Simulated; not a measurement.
# Single-point calculation, with input and output: Si$_{2}$N$_{4}$

Si$_{2}$N$_{4}$, multiplicity 5, computed with UKS BLYP-d3bjatm/6-31G*.

Some settings of this run were made unusual or wrong on purpose. The geometry comes from this level: r2SCAN-D4/def2-SVP. Figures and captions count atoms from 1; the log counts them from 0 in places.

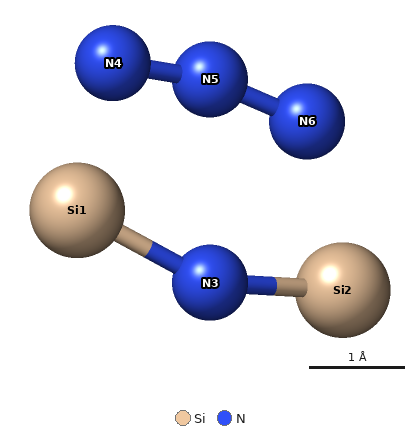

*The structure (ball-and-stick view, seen at a tilt; atoms are numbered from 1 in the order of the input).*

Bond lengths as drawn: N–N 1.18 Å and N–Si 1.66 Å.

## The input
```yaml
crystal:
  periodic: [false, false, false]
  atoms:
    - {symbol: Si, position_ang: [-1.844341, 0.270728, -0.201980]}
    - {symbol: Si, position_ang: [0.630308, -1.764400, -0.073950]}
    - {symbol: N, position_ang: [-0.866634, -1.066216, -0.196949]}
    - {symbol: N, position_ang: [-0.246096, 1.555330, 0.102892]}
    - {symbol: N, position_ang: [0.762473, 0.938083, 0.173292]}
    - {symbol: N, position_ang: [1.564291, 0.066475, 0.196704]}
basis:
  gaussian: {orbitals: "6-31G*"}
magnetization: {spin_polarized: true, initial_magnetization: 4}
hamiltonian: {xc: {name: BLYP}, dispersion: d3bjatm}
scf: {omitted_lower_state_checks: [starts]}
output: {forces: true}
```

Machine: 4 threads of Arm Neoverse V1, 23 GiB of memory available, shared host.

Command:
```bash
dft run in.yaml --threads 4 --pin off --events-out ev --progress --plain --max-ram 3916MiB
```

## The program's output
```
Functional definition: BLYP
  name "BLYP"
  cite "Becke, Phys. Rev. A 38, 3098 (1988) doi:10.1103/PhysRevA.38.3098"
  cite "Lee, Yang & Parr, Phys. Rev. B 37, 785 (1988) doi:10.1103/PhysRevB.37.785"
  parameter beta = 0.0042
  parameter a = 0.04918
  parameter b = 0.132
  parameter c = 0.2533
  parameter d = 0.349
  exchange = b88_x(beta = beta)
  correlation = lyp_c(a = a, b = b, c = c, d = d)
these checks for a lower state are left out or cut short: starts
1100 factors; their error is unknown
mean field evaluation 1: about -21672.6172 eV, gradient 7.7e1 eV
mean field evaluation 2: about -21353.4933 eV, gradient 2.1e2 eV
mean field evaluation 4: about -21651.5249 eV, gradient 9.0e1 eV
mean field evaluation 8: about -21702.5153 eV, gradient 2.0e1 eV
mean field evaluation 16: about -21705.3792 eV, gradient 2.5e-1 eV
mean field -21705.29609798 eV, -797.6549192225 hartree, gradient 2.6e-6 eV, S^2 6.011375; 0 other end points of the search recorded, 0 dependent functions left out
the calculation of the forces begins
reference -21705.29638698 eV, -797.6549298430 hartree; 30, 26 occupied and 68, 72 virtual orbitals, 1100 factors
Total energy: -21705.86017627 eV, -797.6756487174 hartree
Atom 0 at    -1.844341     0.270728    -0.201980 Å, force    -0.620083     0.774095     0.204103 eV/Å
Atom 1 at     0.630308    -1.764400    -0.073950 Å, force     0.914838    -0.410617    -0.137003 eV/Å
Atom 2 at    -0.866634    -1.066216    -0.196949 Å, force    -1.108799    -1.364761    -0.252065 eV/Å
Atom 3 at    -0.246096     1.555330     0.102892 Å, force    -5.370066     2.860860    -0.703233 eV/Å
Atom 4 at     0.762473     0.938083     0.173292 Å, force     2.381247     2.929202     0.541268 eV/Å
Atom 5 at     1.564291     0.066475     0.196704 Å, force     3.802863    -4.788780     0.346930 eV/Å
Dipole moment:    -0.025254    -0.031033    -0.005746 e Å
Checks for a lower state left out: starts
```

## What the run reported

| quantity | value |
| --- | --- |
| outcome | converged |
| total energy | −21705.8602 eV |
| mean-field energy | −21705.2964 eV |
| dispersion energy | −0.5638 eV |
| ⟨S²⟩ | 6.011 |
| SCF solution under orbital rotations | stable |
| largest force (length of the vector) | 6.125 eV/Å |
| dipole moment | 0.19 D |
| wall time | 5.5 s (CPU time 20 s) |
| peak memory | 0.23 GiB |

## What went wrong

The input was spoiled on purpose: spin. The run converged all the same; its numbers are those of the faulty input and shouldn't be used.
